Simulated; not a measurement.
## Run report: MgTiF₆, single-point calculation

The run: single-point calculation of MgTiF₆ (R-3, 8 atoms in the cell). Method and program: DFT, r2SCAN, plane waves, PAW, no spin polarisation.

The structure derives from a Materials Project entry. The geometry comes from this level: r2SCAN. It belongs to a series of runs on one base structure; here: volume +6%. Figures and captions count atoms from 1; the log counts them from 0 in places.

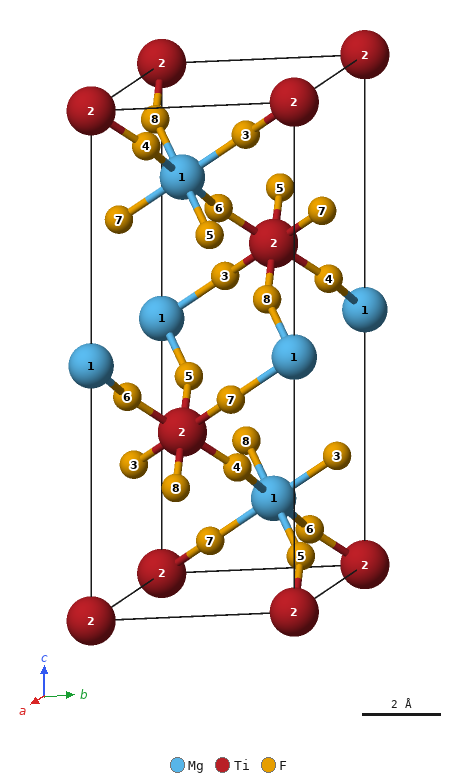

Figure 1. The structure (ball-and-stick view of the cell 3 times as large as that of the calculation, set on its symmetry axes, seen slightly off an axis; atoms are numbered from 1 in the order of the input). An atom can appear more than once, as a periodic image.

The input:
```yaml
crystal:
  lattice:
    - [2.668152952, 1.5404588251, 4.535899567]
    - [-2.668152952, 1.5404588251, 4.535899567]
    - [0.0, -3.0809176501, 4.535899567]
  atoms:
    - { symbol: Mg, position: [0.5, 0.5, 0.5] }
    - { symbol: Ti, position: [0.0, 0.0, 0.0] }
    - { symbol: F, position: [0.6759763469, 0.839064293, 0.2423022634] }
    - { symbol: F, position: [0.839064293, 0.2423022634, 0.6759763469] }
    - { symbol: F, position: [0.7576977366, 0.3240236531, 0.160935707] }
    - { symbol: F, position: [0.160935707, 0.7576977366, 0.3240236531] }
    - { symbol: F, position: [0.3240236531, 0.160935707, 0.7576977366] }
    - { symbol: F, position: [0.2423022634, 0.6759763469, 0.839064293] }
kpoints:
  mp_grid: { grid: [6, 6, 6] }
hamiltonian:
  xc: r2scan
scf:
  occupations: { method: fixed }
  n_extra_bands: 6
output:
  forces: true
  stress: true
  eigenvalues: true
```

Run on 2 threads of Arm Neoverse V2, 24 GiB of memory available, shared host.

Launched with:
```bash
dft run input.yaml --threads 2 --pin off --max-ram 3686MiB --backend cpu --events-out ev --progress --plain --runs-dir out
```

The program's output:
```
scf.n_extra_bands = 6 over 32 filled bands (N_el = 64.0): the run solves 38 bands
Engine: dft, aarch64-unknown-linux-gnu
Pseudopotentials: kind: paw
Pseudopotential: Mg, paw, valence charge 10, recommended cutoff 500 eV (meta_gga), Mg.paw
Pseudopotential: Ti, paw, valence charge 12, recommended cutoff 500 eV (meta_gga), Ti.paw
Pseudopotential: F, paw, valence charge 7, recommended cutoff 500 eV (meta_gga), F.paw
Functional definition: r2SCAN
  parameter k0 = 0.174
  parameter k1 = 0.065
  parameter a1 = 4.9479
  exchange = r2scan_x(k0 = k0, k1 = k1, a1 = a1)
  correlation = r2scan_c
Crystal: 8 atoms, lattice volume = 111.860 Å³
Basis set: ecut = 500 eV, 2795 PW (Γ), exchange–correlation on 160×160×160 points (64 copies of the dense FFT grid, shifted against one another)
Bands: 38, of which v1, the nominal top of the filled ones, is band 32 counted from 1 (31 counted from 0)
Symmetry: 6 space group operations
Space group: R-3 (ITA 148), of the structure as read, at distance tolerance 4.8e-5 Å
k-points: 40 of 216
Non-local potential: Mg, projectors of the file, l = 0: 3, l = 1: 2, l = 2: 1
Non-local potential: Ti, projectors of the file, l = 0: 3, l = 1: 2, l = 2: 3, l = 3: 1
Non-local potential: F, projectors of the file, l = 0: 2, l = 1: 2, l = 2: 1
PAW form: soft (Blöchl's): semilocal exchange-correlation on the pseudo side does not see the compensation charge
PAW frozen core: Mg, regenerated for the run's functional (the file was generated under x = pbe(κ = 0.804, μ = 0.2195149727645171), c = pbe(β = 0.06672455060314922))
PAW frozen core: Ti, regenerated for the run's functional (the file was generated under x = pbe(κ = 0.804, μ = 0.2195149727645171), c = pbe(β = 0.06672455060314922))
PAW frozen core: F, regenerated for the run's functional (the file was generated under x = pbe(κ = 0.804, μ = 0.2195149727645171), c = pbe(β = 0.06672455060314922))
PAW one-centre angular grid: Mg, 302 points (default); XC on 224 Gauss nodes
PAW one-centre angular grid: Ti, 590 points (default); XC on 160 Gauss nodes
PAW one-centre angular grid: F, 302 points (default); XC on 160 Gauss nodes
Initial density: superposition of atomic densities (neutral atoms: chi_scale 0, normalization atom), corrected by the library's trained network
Initial wavefunctions: pseudopotential atomic-orbital guess
Functional: x = r2scan, c = r2scan; τ floored in thin density (d = 2e-4 eV/Å³)
SCF iter   1: F=—  HF=-9301.899927 eV  |F-HF|=—  |Δ(HF+E_count)|=         —  Δρ=1.79e-2  dr2=4.51e-1  dr2_τ=2.43e-1  ethr=1.77e-3  ⟨swp⟩=4.1  Hψ=5177  notcnv=0  defer=118
preconditioner: auto → Resta (q_TF=auto, 2.486 Å⁻¹)  ε∞=4.1  [insulator: Δε(μ)=5.679 eV  Ē_g=13.748 eV  n_scr=26 (ndim 8)  ℏωp=24.3 eV  f_vac=0.244  ε∞_Penn≈4.1]
SCF iter   2: F=—  HF=-9301.928064 eV  |F-HF|=—  |Δ(HF+E_count)|=   2.81e-2  Δρ=8.39e-3  dr2=3.50e-2  dr2_τ=1.55e-2  ethr=7.05e-4  ⟨swp⟩=3.0  Hψ=3226  notcnv=0  defer=100
SCF iter   3: F=—  HF=-9301.924176 eV  |F-HF|=—  |Δ(HF+E_count)|=   3.89e-3  Δρ=2.54e-3  dr2=3.40e-3  dr2_τ=5.60e-4  ethr=5.46e-5  ⟨swp⟩=2.1  Hψ=2625  notcnv=0  defer=122
SCF iter   4: F=—  HF=-9301.924283 eV  |F-HF|=—  |Δ(HF+E_count)|=   1.07e-4  Δρ=8.09e-4  dr2=3.46e-4  dr2_τ=6.34e-5  ethr=5.32e-6  ⟨swp⟩=2.1  Hψ=1675  notcnv=0  defer=152
SCF iter   5: F=—  HF=-9301.924287 eV  |F-HF|=—  |Δ(HF+E_count)|=   4.33e-6  Δρ=1.05e-4  dr2=9.97e-6  dr2_τ=9.45e-7  ethr=5.40e-7  ⟨swp⟩=2.0  Hψ=2530  notcnv=0  defer=156
SCF iter   6: F=—  HF=-9301.924294 eV  |F-HF|=—  |Δ(HF+E_count)|=   6.94e-6  Δρ=2.10e-5  dr2=6.57e-7  dr2_τ=4.08e-8  ethr=1.56e-8  ⟨swp⟩=2.4  Hψ=2660  notcnv=0  defer=40
SCF iter   7: F=-9301.924295 eV  HF=-9301.924295 eV  |F-HF|=1.06e-7  |Δ(HF+E_count)|=   8.47e-7  Δρ=6.54e-6  dr2=4.93e-8  dr2_τ=2.89e-9  ethr=1.56e-10  ⟨swp⟩=10.6  Hψ=6685  notcnv=0
SCF 1 converged in 7 iterations: F = -9301.924295 eV  dr2 = 4.93e-8
  greatest PAW one-centre occupation: 1.000 electrons in one spin orbital (limit 2), on the Mg atom at site 0 (counted from 0), in its partial waves of l = 0
SCF converged after 7 iterations
Free energy (F): -9301.924295 eV
Harris-Foulkes:  -9301.924295 eV  (|F-HF|=1.06e-7)
Internal energy: -9301.924295 eV  (E = F + TS)
E sigma→0 (E₀):  -9301.924295 eV
Fermi energy:    -0.735800 eV
--- Per-component energies (eV) ---
  E_band       = -1042.504002
  E_kinetic    = 1590.878499
  E_local      = -7168.325748  (includes V_loc(G=0)·N_el)
  E_nonlocal   = 531.090205
  E_hartree    = 2721.510412
  E_xc         = -595.570028
  E_vxc        = -870.671565  (∫ρ·V_xc dr)
  E_paw        = -2566.674296  (= ΣΔE_a)
  E_vpaw       = -632.626755  (= ΣTr[D̂ρ^β])
  E_aug_tail   = 0.006524  (compensation charges beyond the density's cutoff)
  E_vtau       = 64.119570  (kinetic-family band-sum trace: ∫τ·v_τ [+ j·A + Jᵃ·Aᵃ] dr)
  E_ewald      = -3814.371848
  E_core_change = -0.468014  (= ΣΔE_core)
  E_smearing   = -0.000000  (= −TS)
  E_closure    = -0.000000  (closes the sum)
  Σ components = -9301.924295   (vs F -9301.924295, Δ=0.00e0)
--- Forces (eV/Å), atoms counted from 1 ---
  atom   1  Mg    -0.00000000     0.00000000     0.00000000
  atom   2  Ti     0.00000000     0.00000000    -0.00000000
  atom   3  F      0.23336877     0.39888294     0.29469228
  atom   4  F      0.22875838    -0.40154476     0.29469228
  atom   5  F      0.46212715    -0.00266181    -0.29469228
  atom   6  F     -0.22875838     0.40154476    -0.29469228
  atom   7  F     -0.23336877    -0.39888294    -0.29469228
  atom   8  F     -0.46212715     0.00266181     0.29469228
  max |Σ_I F_I| component: 1.11e-16 eV/Å
--- Stress (GPa, compression-positive) ---
       -6.044929      -0.000000      -0.000000
        0.000000      -6.044929      -0.000000
       -0.000000      -0.000000      -6.094519
  P = ⅓ Tr σ = -6.0615 GPa (-60.615 kbar)
--- Band table (eV; the first three rows and the last of 40) ---
  k-point 0: bands = ["-74.0333", "-58.5989", "-39.1473", "-39.1473", "-39.1452", "-33.7785", "-33.7785", "-33.7721", "-22.1973", "-21.6870", "-21.6870", "-21.4424", "-21.4335", "-21.4335", "-4.3373", "-3.6049", "-3.6049", "-3.1460", "-3.0767", "-3.0767", "-3.0388", "-3.0388", "-2.9177", "-1.4426", "-1.2265", "-1.2265", "-1.1200", "-1.1200", "-1.1125", "-0.9344", "-0.7358", "-0.7358", "4.2589", "4.2596", "4.2596", "6.7963", "6.7963", "8.3063"]
  k-point 1: bands = ["-74.0333", "-58.5989", "-39.1473", "-39.1473", "-39.1452", "-33.7788", "-33.7785", "-33.7721", "-22.1560", "-21.7026", "-21.6963", "-21.4789", "-21.4293", "-21.4210", "-4.2428", "-3.7081", "-3.6782", "-3.1847", "-3.1112", "-3.0631", "-2.9956", "-2.8144", "-2.6875", "-1.5048", "-1.3566", "-1.3333", "-1.1991", "-1.1569", "-1.1350", "-0.9139", "-0.7737", "-0.7577", "4.2641", "4.2712", "4.2838", "6.7632", "6.7777", "8.6469"]
  k-point 2: bands = ["-74.0333", "-58.5989", "-39.1473", "-39.1473", "-39.1452", "-33.7793", "-33.7786", "-33.7722", "-22.0507", "-21.7294", "-21.7131", "-21.5904", "-21.4119", "-21.3956", "-4.0009", "-3.8629", "-3.7905", "-3.3681", "-2.9372", "-2.8671", "-2.8342", "-2.5475", "-2.4108", "-1.8260", "-1.6741", "-1.6332", "-1.1733", "-1.1368", "-1.1200", "-0.9555", "-0.8827", "-0.8224", "4.2696", "4.2913", "4.3315", "6.6945", "6.7445", "9.5638"]
  k-point 39: bands = ["-74.0333", "-58.5989", "-39.1473", "-39.1473", "-39.1452", "-33.7786", "-33.7786", "-33.7732", "-21.9781", "-21.7273", "-21.7273", "-21.6789", "-21.3919", "-21.3919", "-3.9162", "-3.9162", "-3.6471", "-3.4658", "-2.7100", "-2.6580", "-2.6580", "-2.5025", "-2.5025", "-2.1061", "-1.7794", "-1.7794", "-1.2122", "-1.0791", "-1.0791", "-1.0657", "-0.9853", "-0.9853", "4.3095", "4.3470", "4.3470", "6.6846", "6.6846", "10.5842"]
```

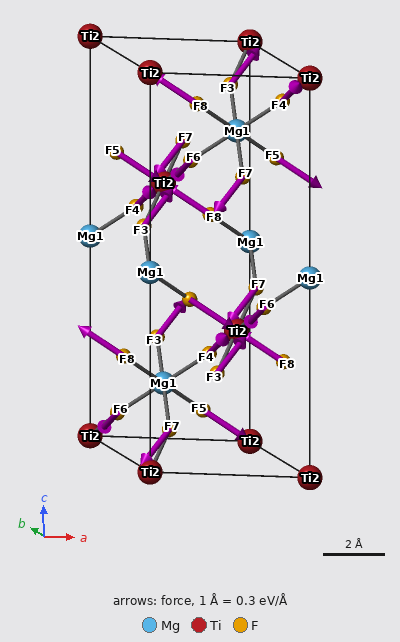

Figure 2. Forces on the atoms as pink arrows (ball-and-stick view of the cell 3 times as large as that of the calculation, set on its symmetry axes, seen slightly off an axis; atoms are numbered from 1 in the order of the input). The largest act on all 6 F atoms (0.55 eV/Å). The geometry is not a stationary point of this energy.

Key numbers:

```tsv
quantity	value
outcome	converged
space group (tolerance 0.01 Å)	R-3 (148)
electrons treated	64
free energy	−9301.9243 eV
Fermi energy	−0.736 eV
gap on the k-point mesh	4.99 eV
pressure	−6.06 GPa
largest force (length of the vector)	0.548 eV/Å
wall time	8.8 s (CPU time 17 s)
peak memory	0.71 GiB
```

Notes:

The cell is under a tension of 6.1 GPa at this level, so it is not at its equilibrium volume.
